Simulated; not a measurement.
# Band-structure calculation, with input and output: TeO2

System: TeO2 (P4₁2₁2, 12 atoms in the cell).
Method: DFT, r2SCAN, plane waves, PAW, no spin polarisation.

The structure derives from a Materials Project entry. The geometry comes from this level: r2SCAN (a point of a series of strains). It belongs to a series of runs on one base structure; here: uniaxial_z strain -1.0%.

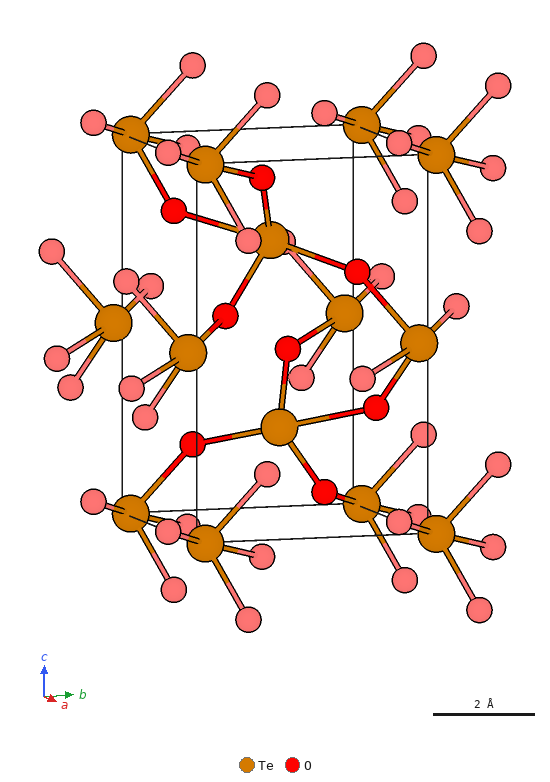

**Figure 1.** The structure as given in the input (ball-and-stick view of the cell of the calculation, seen slightly off an axis; neighbours outside the cell are drawn fainter). Near neighbours in the crystal (not all of them lie inside the picture): Te has 4 O at 1.89 to 2.13 Å; O has 2 Te at 1.89 to 2.13 Å.

## Results in brief

| quantity | value |
| --- | --- |
| outcome | converged |
| space group (tolerance 0.01 Å) | P4₁2₁2 (92) |
| electrons treated | 112 |
| free energy | −32519.8286 eV |
| Fermi energy | 7.602 eV |
| gap on the k-point mesh | 3.52 eV |
| pressure | 0.45 GPa |
| largest force (length of the vector) | 0.001 eV/Å |
| hardware | 1 × NVIDIA H100 80GB HBM3, 2 threads of AMD EPYC (Zen 3), 264 GiB of memory available, shared host |
| wall time | 9.1 s (CPU time 10 s) |
| peak memory | 1.3 GiB |

## Remarks

Spin-orbit coupling is left out, which matters for Te.

## Input file
```yaml
crystal:
  lattice:
    - [4.8444936845, 0.0, 0.0]
    - [0.0, 4.8444936845, 0.0]
    - [0.0, 0.0, 7.6268989697]
  atoms:
    - { symbol: Te, position: [0.9719032329, 0.9719032329, 0.5] }
    - { symbol: Te, position: [0.5280967671, 0.4719032329, 0.75] }
    - { symbol: Te, position: [0.4719032329, 0.5280967671, 0.25] }
    - { symbol: Te, position: [0.0280967671, 0.0280967671, 0.0] }
    - { symbol: O, position: [0.7404079853, 0.8600818542, 0.314362063] }
    - { symbol: O, position: [0.2595920147, 0.1399181458, 0.814362063] }
    - { symbol: O, position: [0.8600818542, 0.7404079853, 0.685637937] }
    - { symbol: O, position: [0.3600818542, 0.7595920147, 0.064362063] }
    - { symbol: O, position: [0.1399181458, 0.2595920147, 0.185637937] }
    - { symbol: O, position: [0.2404079853, 0.6399181458, 0.435637937] }
    - { symbol: O, position: [0.7595920147, 0.3600818542, 0.935637937] }
    - { symbol: O, position: [0.6399181458, 0.2404079853, 0.564362063] }
kpoints:
  mp_grid: { grid: [6, 6, 4] }
  band_path:
    path:
      - [0.0, 0.0, 0.0]
      - [0.0, 0.5, 0.0]
      - [0.5, 0.5, 0.0]
      - [0.0, 0.0, 0.5]
      - [0.0, 0.5, 0.5]
      - [0.5, 0.5, 0.5]
      - [0.0, 0.34375, 0.0]
      - [0.255208, 0.255208, 0.0]
    npoints: 1
hamiltonian:
  xc: r2scan
scf:
  occupations: { method: fixed }
  n_extra_bands: 7
output:
  forces: true
  stress: true
  eigenvalues: true
```

## Output
```
scf.n_extra_bands = 7 over 56 filled bands (N_el = 112.0): the run solves 63 bands
Engine: dft, x86_64-unknown-linux-gnu
Pseudopotentials: kind: paw
Pseudopotential: Te, paw, valence charge 16, recommended cutoff 500 eV (meta_gga), Te.paw
Pseudopotential: O, paw, valence charge 6, recommended cutoff 500 eV (meta_gga), O.paw
Functional definition: r2SCAN
  parameter k0 = 0.174
  parameter k1 = 0.065
  parameter a1 = 4.9479
  exchange = r2scan_x(k0 = k0, k1 = k1, a1 = a1)
  correlation = r2scan_c
Crystal: 12 atoms, lattice volume = 178.997 Å³
Basis set: ecut = 500 eV, 4555 PW (Γ), exchange–correlation on 144×144×240 points (64 copies of the dense FFT grid, shifted against one another)
Bands: 63, of which v1, the nominal top of the filled ones, is band 56 counted from 1 (55 counted from 0)
Symmetry: 8 space group operations
Space group: P41212 (ITA 92), of the structure as read, at distance tolerance 5.6e-5 Å
k-points: 30 of 144 (time reversal used)
Non-local potential: Te, projectors of the file, l = 0: 2, l = 1: 2, l = 2: 2, l = 3: 2
Non-local potential: O, projectors of the file, l = 0: 2, l = 1: 2, l = 2: 1
PAW form: soft (Blöchl's): semilocal exchange-correlation on the pseudo side does not see the compensation charge
PAW frozen core: Te, regenerated for the run's functional (the file was generated under x = pbe(κ = 0.804, μ = 0.2195149727645171), c = pbe(β = 0.06672455060314922))
PAW frozen core: O, regenerated for the run's functional (the file was generated under x = pbe(κ = 0.804, μ = 0.2195149727645171), c = pbe(β = 0.06672455060314922))
PAW one-centre angular grid: Te, 590 points (default); XC on 160 Gauss nodes
PAW one-centre angular grid: O, 302 points (default); XC on 160 Gauss nodes
Initial density: superposition of atomic densities (neutral atoms: chi_scale 0, normalization atom), corrected by the library's trained network
Initial wavefunctions: pseudopotential atomic-orbital guess
Functional: x = r2scan, c = r2scan; τ floored in thin density (d = 2e-4 eV/Å³)
SCF iter   1: F=—  HF=-32519.633210 eV  |F-HF|=—  |Δ(HF+E_count)|=         —  Δρ=8.23e-3  dr2=1.22e-1  dr2_τ=5.64e-1  ethr=1.77e-3  ⟨swp⟩=5.0  Hψ=7689  notcnv=0  defer=140
preconditioner: auto → Resta (q_TF=auto, 2.523 Å⁻¹)  ε∞=4.5  [insulator: Δε(μ)=3.534 eV  Ē_g=12.542 eV  n_scr=46 (ndim 8)  ℏωp=23.6 eV  f_vac=0.060  ε∞_Penn≈4.5]
SCF iter   2: F=—  HF=-32519.829889 eV  |F-HF|=—  |Δ(HF+E_count)|=   1.97e-1  Δρ=5.01e-3  dr2=3.30e-2  dr2_τ=2.12e-3  ethr=1.09e-4  ⟨swp⟩=3.0  Hψ=3463  notcnv=0  defer=148
SCF iter   3: F=—  HF=-32519.828442 eV  |F-HF|=—  |Δ(HF+E_count)|=   1.45e-3  Δρ=9.72e-4  dr2=1.59e-3  dr2_τ=2.90e-4  ethr=2.95e-5  ⟨swp⟩=3.4  Hψ=3103  notcnv=0  defer=147
SCF iter   4: F=—  HF=-32519.828618 eV  |F-HF|=—  |Δ(HF+E_count)|=   1.76e-4  Δρ=2.40e-4  dr2=9.42e-5  dr2_τ=5.69e-6  ethr=1.42e-6  ⟨swp⟩=2.1  Hψ=3079  notcnv=0  defer=147
SCF iter   5: F=—  HF=-32519.828572 eV  |F-HF|=—  |Δ(HF+E_count)|=   4.58e-5  Δρ=9.55e-5  dr2=2.10e-5  dr2_τ=8.92e-7  ethr=8.41e-8  ⟨swp⟩=2.7  Hψ=3480  notcnv=0  defer=139
SCF iter   6: F=—  HF=-32519.828574 eV  |F-HF|=—  |Δ(HF+E_count)|=   1.83e-6  Δρ=6.53e-5  dr2=7.99e-6  dr2_τ=5.12e-7  ethr=1.87e-8  ⟨swp⟩=2.0  Hψ=3361  notcnv=0  defer=139
SCF iter   7: F=—  HF=-32519.828573 eV  |F-HF|=—  |Δ(HF+E_count)|=   1.44e-6  Δρ=1.98e-5  dr2=7.97e-7  dr2_τ=1.00e-8  ethr=7.13e-9  ⟨swp⟩=2.0  Hψ=2577  notcnv=0  defer=139
SCF iter   8: F=-32519.828572 eV  HF=-32519.828572 eV  |F-HF|=1.51e-9  |Δ(HF+E_count)|=   1.32e-7  Δρ=2.28e-6  dr2=8.38e-9  dr2_τ=8.67e-10  ethr=8.93e-11  ⟨swp⟩=10.9  Hψ=11467  notcnv=0
SCF 1 converged in 8 iterations: F = -32519.828572 eV  dr2 = 8.38e-9
  greatest PAW one-centre occupation: 0.998 electrons in one spin orbital (limit 2), on the Te atom at site 0 (counted from 0), in its partial waves of l = 2
NSCF: frozen V_eff on 8 k-points
SCF converged after 8 iterations
Free energy (F): -32519.828572 eV
Harris-Foulkes:  -32519.828572 eV  (|F-HF|=1.51e-9)
Internal energy: -32519.828572 eV  (E = F + TS)
E sigma→0 (E₀):  -32519.828572 eV
Fermi energy:    7.602372 eV
--- Per-component energies (eV) ---
  E_band       = -1205.265113
  E_kinetic    = 2135.999986
  E_local      = -7805.310140  (includes V_loc(G=0)·N_el)
  E_nonlocal   = -862.201029
  E_hartree    = 4199.148231
  E_xc         = -1045.269357
  E_vxc        = -1290.383177  (∫ρ·V_xc dr)
  E_paw        = -20028.924180  (= ΣΔE_a)
  E_vpaw       = -1864.116580  (= ΣTr[D̂ρ^β])
  E_aug_tail   = 0.008040  (compensation charges beyond the density's cutoff)
  E_vtau       = 82.439137  (kinetic-family band-sum trace: ∫τ·v_τ [+ j·A + Jᵃ·Aᵃ] dr)
  E_ewald      = -9114.164017
  E_core_change = 0.883895  (= ΣΔE_core)
  E_smearing   = -0.000000  (= −TS)
  E_closure    = 0.000000  (closes the sum)
  Σ components = -32519.828572   (vs F -32519.828572, Δ=0.00e0)
--- Forces (eV/Å), atoms counted from 1 ---
  atom   1  Te    -0.00036107    -0.00036107     0.00000000
  atom   2  Te     0.00036107    -0.00036107     0.00000000
  atom   3  Te    -0.00036107     0.00036107    -0.00000000
  atom   4  Te     0.00036107     0.00036107     0.00000000
  atom   5  O     -0.00033005     0.00103207     0.00012882
  atom   6  O      0.00033005    -0.00103207     0.00012882
  atom   7  O      0.00103207    -0.00033005    -0.00012882
  atom   8  O      0.00103207     0.00033005     0.00012882
  atom   9  O     -0.00103207     0.00033005    -0.00012882
  atom  10  O     -0.00033005    -0.00103207    -0.00012882
  atom  11  O      0.00033005     0.00103207    -0.00012882
  atom  12  O     -0.00103207    -0.00033005     0.00012882
  max |Σ_I F_I| component: 1.21e-17 eV/Å
--- Stress (GPa, compression-positive) ---
        0.198907      -0.000000       0.000000
       -0.000000       0.198907       0.000000
        0.000000       0.000000       0.957501
  P = ⅓ Tr σ = 0.4518 GPa (4.518 kbar)
--- Band table (eV; the first three rows and the last of 30) ---
  k-point 0: bands = ["-30.7634", "-30.7464", "-30.7464", "-30.7380", "-30.6988", "-30.6978", "-30.6964", "-30.6964", "-30.6382", "-30.6381", "-30.6331", "-30.6331", "-30.5829", "-30.5797", "-30.5797", "-30.5775", "-30.5153", "-30.5080", "-30.5080", "-30.5060", "-13.2683", "-12.2049", "-12.2049", "-10.9367", "-10.8487", "-10.8487", "-10.8160", "-10.7745", "-4.4858", "-2.8845", "-2.8845", "0.7286", "1.0889", "1.7809", "2.2563", "2.2563", "2.8260", "2.9819", "3.3105", "3.3105", "4.4487", "4.4566", "4.4598", "4.4598", "5.0012", "5.2308", "5.2308", "5.4719", "5.9395", "6.1146", "6.1904", "6.1904", "6.5904", "6.5904", "6.6971", "7.3717", "11.2581", "12.4995", "12.4995", "12.5047", "13.3871", "13.3871", "13.9840"]
  k-point 1: bands = ["-30.7618", "-30.7519", "-30.7422", "-30.7383", "-30.6985", "-30.6976", "-30.6969", "-30.6965", "-30.6375", "-30.6374", "-30.6339", "-30.6338", "-30.5826", "-30.5808", "-30.5788", "-30.5776", "-30.5146", "-30.5101", "-30.5067", "-30.5060", "-13.1909", "-12.6239", "-11.7676", "-11.0339", "-10.9388", "-10.9118", "-10.7553", "-10.6742", "-4.4111", "-3.6480", "-1.8969", "0.3668", "0.8416", "1.6623", "2.1538", "2.6996", "3.0293", "3.1282", "3.1472", "3.6671", "4.0868", "4.2449", "4.5870", "4.5907", "4.8118", "4.8856", "5.4181", "5.4644", "5.6358", "5.8435", "6.4055", "6.4085", "6.6337", "6.8283", "6.8599", "7.3585", "11.4380", "12.2594", "12.6762", "12.7521", "12.9548", "13.4909", "13.7299"]
  k-point 2: bands = ["-30.7575", "-30.7575", "-30.7396", "-30.7396", "-30.6977", "-30.6977", "-30.6970", "-30.6970", "-30.6357", "-30.6357", "-30.6355", "-30.6355", "-30.5819", "-30.5819", "-30.5781", "-30.5781", "-30.5126", "-30.5126", "-30.5061", "-30.5061", "-12.9673", "-12.9673", "-11.3654", "-11.3654", "-10.9368", "-10.9368", "-10.6755", "-10.6755", "-4.1514", "-4.1514", "-0.7658", "-0.7658", "1.1664", "1.1664", "2.5004", "2.5004", "3.3681", "3.3681", "3.5379", "3.5379", "3.9432", "3.9432", "4.4323", "4.4323", "4.9289", "4.9289", "5.2251", "5.2251", "5.7311", "5.7311", "6.5045", "6.5045", "6.7978", "6.7978", "7.2176", "7.2176", "11.9412", "11.9412", "12.6972", "12.6972", "13.0035", "13.0035", "14.2147"]
  k-point 29: bands = ["-30.7486", "-30.7486", "-30.7486", "-30.7486", "-30.6974", "-30.6974", "-30.6974", "-30.6974", "-30.6356", "-30.6356", "-30.6356", "-30.6356", "-30.5797", "-30.5797", "-30.5797", "-30.5797", "-30.5095", "-30.5095", "-30.5095", "-30.5095", "-12.1789", "-12.1789", "-12.1789", "-12.1789", "-10.8819", "-10.8819", "-10.8819", "-10.8819", "-2.7582", "-2.7582", "-2.7582", "-2.7582", "1.8410", "1.8410", "1.8410", "1.8410", "2.8859", "2.8859", "2.8859", "2.8859", "4.9607", "4.9607", "4.9607", "4.9607", "5.7906", "5.7906", "5.7906", "5.7906", "6.1289", "6.1289", "6.1289", "6.1289", "6.8442", "6.8442", "6.8442", "6.8442", "12.1953", "12.1953", "12.1953", "12.1953", "13.5616", "13.5616", "13.5616"]
```

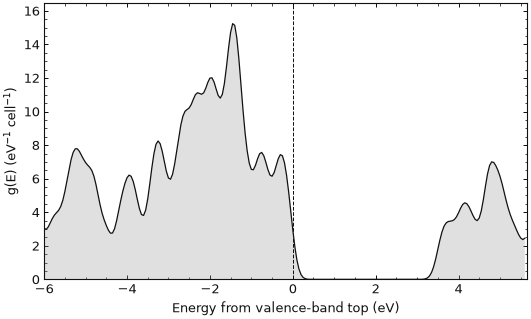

**Figure 2.** Density of states (the curve is built from the levels of the k mesh with Gaussians 0.3 eV wide, which also blur the band edges), with energies from the valence-band top. There is a gap of 3.52 eV on the k-point mesh. Small ripples come from the finite k-point mesh.
